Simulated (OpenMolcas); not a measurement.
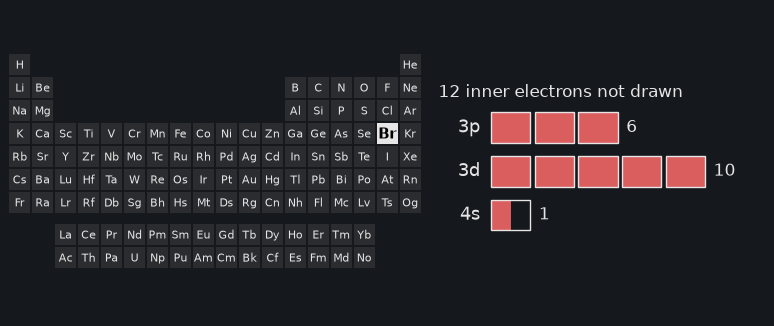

**Figure 1.** Left, the place of bromine in the periodic table; right, the outer shells of the leading configuration of the lowest level: a box for each of the 2l + 1 orbitals, shaded by the share of the shell that is filled, with the electron count at the right.

Run report: Br⁶⁺, multiconfigurational calculation

System: Br⁶⁺.
Method: state-averaged SS-CASPT2, IPEA shift 0.15, sigma2 shift 0.4 hartree, closed shells 3d correlated, active space 1 electron in the shells 4s 4p, basis ANO-RCC-VDZP, X2C scalar Hamiltonian, spin-orbit coupling by RASSI with atomic mean-field integrals (OpenMolcas).

**Input**
```
&GATEWAY
Coord
1

Br 0.0 0.0 0.0
Basis=ANO-RCC-VDZP
Group=XYZ
NoMove
AngMom=0.0 0.0 0.0
AMFI
RX2C
&SEWARD
&RASSCF
FileOrb=start.orb
Symmetry=1
Spin=2
nActEl=1 0 0
Inactive=8 6
Ras2=1 3
CIRoot=1 1 1
SDav=1
CIMx=300
Iter=120 100
PrWF=0.3
OrbListing=Nothing
MaxOrb=0
Atom
>>> COPY $Project.JobIph JOB001
&RASSCF
FileOrb=start.orb
Symmetry=2
Spin=2
nActEl=1 0 0
Inactive=8 6
Ras2=1 3
CIRoot=3 3 1
SDav=3
CIMx=300
Iter=120 100
PrWF=0.3
OrbListing=Nothing
MaxOrb=0
Atom
>>> COPY $Project.JobIph JOB002
&RASSI
NrOfJobIphs=2 1 3
1
1 2 3
IphNames
JOB001
JOB002
EJob
SpinOrbit
DIPRint=1.0
SOCoupling=1000.0
Subsets=2
MEES
Property=10
'ANGMOM' 1 'ANGMOM' 2 'ANGMOM' 3 'MLTPL  1' 1 'MLTPL  1' 2 'MLTPL  1' 3
'AMFI' 1 'AMFI' 2 'AMFI' 3 'MLTPL  2' 6
SOProperty=3
'ANGMOM' 1 'ANGMOM' 2 'ANGMOM' 3
>>> COPY JOB001 $Project.JobIph
&CASPT2
Multistate=1 1
Frozen=3 6
IPEA=0.15
Sig2=0.4
MaxIter=60
WThr=0.0 0.3 0.05
PrWF=0.5
NoMix
>>> COPY JOB002 $Project.JobIph
&CASPT2
Multistate=3 1 2 3
NoMult
Frozen=3 6
IPEA=0.15
Sig2=0.4
MaxIter=60
WThr=0.0 0.3 0.05
PrWF=0.5
NoMix
```

The file start.orb holds starting orbitals from an earlier step. A driver script formed the levels outside the program, from RASSI's spin-orbit matrix and the CASPT2 energies (for multi-state variants, the effective Hamiltonian), averaged over the components of each term or state. The log and the time are those of the CASPT2 step.

Command:
```bash
OMP_NUM_THREADS=1 MOLCAS_MEM=2252 MOLCAS_PROJECT=a pymolcas a.inp > a.log  # once for each step of the input, in one work folder
```

**Log (extracts)**
```
--- CASPT2 ---
Orbital specifications:
      -----------------------

      Symmetry species                           1   2
                                                ag  au
      Frozen orbitals                            3   6
      Inactive orbitals                          5   0
      Active orbitals                            1   3
      Secondary orbitals                         6   3
      Deleted orbitals                           0   0
      Number of basis functions                 15  12
Type of calculation                        SS-CASPT2
      Fock operator                              state-specific
      IPEA shift                                 0.15
      Real shift                                 0.00
      Imaginary shift                            0.00
      Sigma^2 regularizer                        0.40
      The input orbitals will be transformed to quasi-canonical
Reference energy:       -2595.0321906276
      E2 (Non-variational):      -0.0059514732
      Shift correction:           0.0000000024
      E2 (Variational):          -0.0059514708
      Total energy:           -2595.0381420985
      Residual norm:              0.0000005656
      Reference weight:           0.99925
      Contributions to the CASPT2 correlation energy
      Active & Virtual Only:         -0.0000000000
      One Inactive Excited:          -0.0012941773
      Two Inactive Excited:          -0.0046572959
::    CASPT2 Root  1     Total energy:  -2595.03814210
--- CASPT2 ---
Orbital specifications:
      -----------------------

      Symmetry species                           1   2
                                                ag  au
      Frozen orbitals                            3   6
      Inactive orbitals                          5   0
      Active orbitals                            1   3
      Secondary orbitals                         6   3
      Deleted orbitals                           0   0
      Number of basis functions                 15  12
Type of calculation                        SS-CASPT2
      Fock operator                              state-specific
      IPEA shift                                 0.15
      Real shift                                 0.00
      Imaginary shift                            0.00
      Sigma^2 regularizer                        0.40
      The input orbitals will be transformed to quasi-canonical
Reference energy:       -2594.4071893695
      E2 (Non-variational):      -0.0056363564
      Shift correction:          -0.0000000006
      E2 (Variational):          -0.0056363571
      Total energy:           -2594.4128257266
      Residual norm:              0.0000001229
      Reference weight:           0.99926
      Contributions to the CASPT2 correlation energy
      Active & Virtual Only:          0.0000000000
      One Inactive Excited:          -0.0011540173
      Two Inactive Excited:          -0.0044823391
Reference energy:       -2594.4071893695
      E2 (Non-variational):      -0.0056363564
      Shift correction:          -0.0000000006
      E2 (Variational):          -0.0056363571
      Total energy:           -2594.4128257266
      Residual norm:              0.0000001229
      Reference weight:           0.99926
      Contributions to the CASPT2 correlation energy
      Active & Virtual Only:          0.0000000000
      One Inactive Excited:          -0.0011540173
      Two Inactive Excited:          -0.0044823391
::    CASPT2 Root  1     Total energy:  -2594.41282573
::    CASPT2 Root  2     Total energy:  -2594.41282573
::    CASPT2 Root  3     Total energy:  -2594.41282573
```

**Spin-orbit levels, grouped by J and assigned**

```csv
Configuration,Level,E (cm⁻¹),LS purity (%),Landé g
4s,²S₁/₂,0,100,2.002
4p,²P°₁/₂,"133,700",100,0.666
4p,²P°₃/₂,"139,000",100,1.334
```

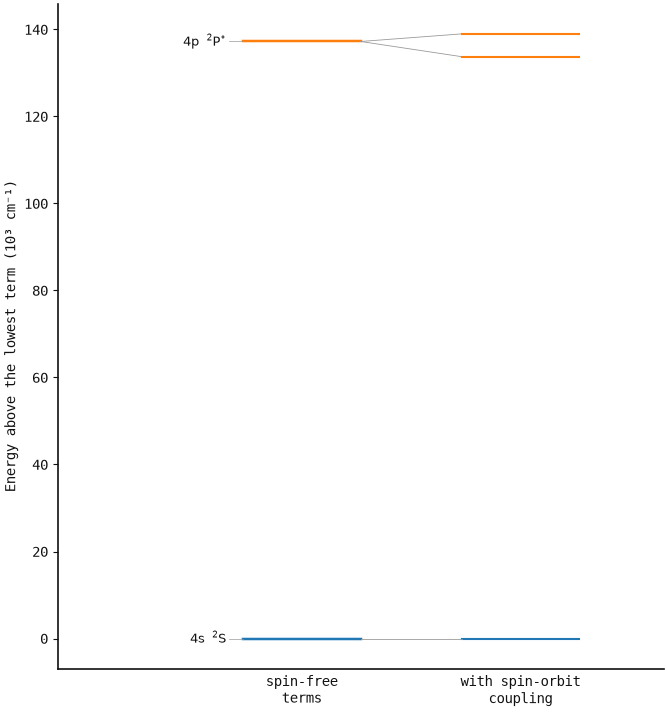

**Figure 2.** Terms of Br⁶⁺ without and with spin-orbit coupling; the J values are left off. 4s ²S (at 0) gives the one level J = 1/2; 4p ²P° (at 137,000 cm⁻¹) splits over 5,240 cm⁻¹ into J = 1/2, 3/2 from the bottom up (normal). The ground level lies 0 below the lowest term.

**Results in brief**

```tsv
quantity	value
outcome	converged
lowest level	4s ²S₁/₂
first excited level	4p ²P°₁/₂, 133,748 cm⁻¹
energy of the lowest spin-free term	−2595.03814 hartree
energy of the lowest spin-orbit level	−2595.03814 hartree
CASPT2 correlation energy	−0.0060 hartree
largest spread among components of a term	0.0 cm⁻¹
lowest reference weight	0.999
hardware	1 thread of Arm Neoverse V2, 24 GiB of memory available, shared host
wall time	0.58 s
```

**Remarks**

Caveats: small basis contracted for the neutral atom, rough for a high charge.
